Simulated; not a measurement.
# Relaxation around Sn on the Sr site in SrO

Sn on the Sr site in SrO, a crystal with space group Fm3̄m: charge state +1, in a supercell of 54 atoms whose total spin moment was set to 1 μB. The atoms were relaxed with r²SCAN.

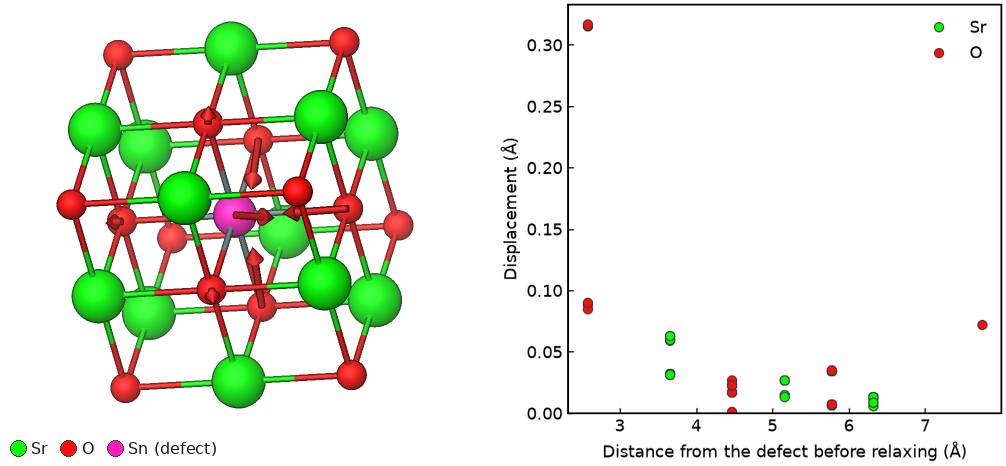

Left: the surroundings of the defect before relaxing, with arrows 5 times as long as the displacements. Right: how far each other atom moves.

The nearest neighbours of the Sn atom are six O. Some of them move toward it and others away: O from 2.58 Å to 2.15–2.80 Å. Sn itself leaves the site's centre by 0.22 Å. The largest displacement of another atom is 0.32 Å; beyond 5.5 Å, half the shortest distance between a defect and its periodic image, no atom moves by more than 0.08 Å.

The run (relaxation of atoms, r2SCAN, spin-polarised, Sr26SnO27, 54 atoms, charge +1, k-mesh 1×1×1, cutoff 500 eV) took 7.1 min on 4 threads of Arm Neoverse V1, shared host.
